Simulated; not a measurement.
# ε₂ of KF: r²SCAN, LDA and PBE compared

Carobbiite (KF) in the cubic space group Fm3̄m, a = 5.344 Å. The same cell was run with r²SCAN, LDA and PBE on 10 × 10 × 10 k-points, from independent transitions between the bands. The plot shows ε₂.

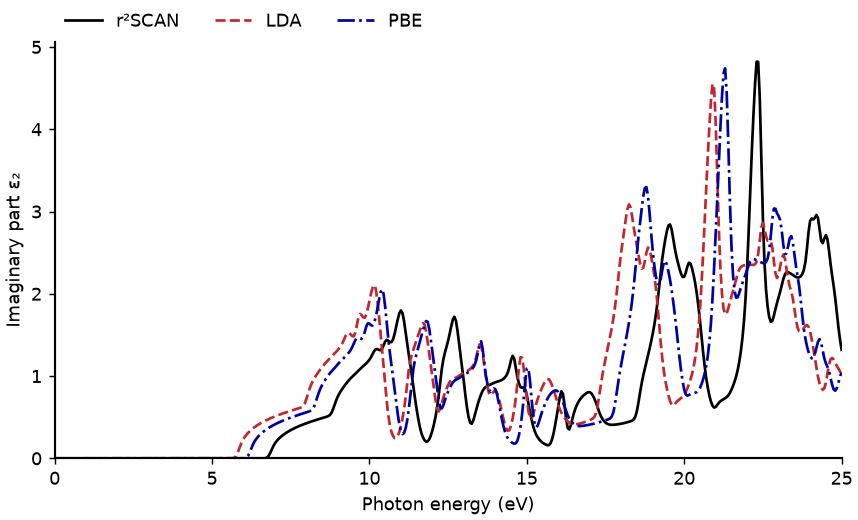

| functional | smallest vertical gap (eV) | ε∞ |
| --- | --- | --- |
| r²SCAN | 6.83 | 2.01 |
| LDA | 5.81 | 2.17 |
| PBE | 6.18 | 2.11 |

r²SCAN opens the widest vertical gap, 6.83 eV, 1.02 eV more than LDA, and has the lowest ε∞. Small bumps can be left over from the k-mesh. The attraction between electron and hole is left out; with a gap this wide it binds excitons that shape the first part of a measured spectrum. Local fields are left out. All of these functionals as a rule give too small a gap.

Unless a measurement is named, the values are calculated.

Measured cost of the runs behind these results (SCF and optical response, KF, 2 atoms, k-mesh 7×7×7, dense mesh 10×10×10), all on 2 threads of Intel Xeon Platinum 8488C (Sapphire Rapids), shared host:

| level | cutoff | wall time |
| --- | --- | --- |
| PBE | 420 eV | 8.1 s |
| LDA | 420 eV | 7.7 s |
| r2SCAN | 500 eV | 12 s |
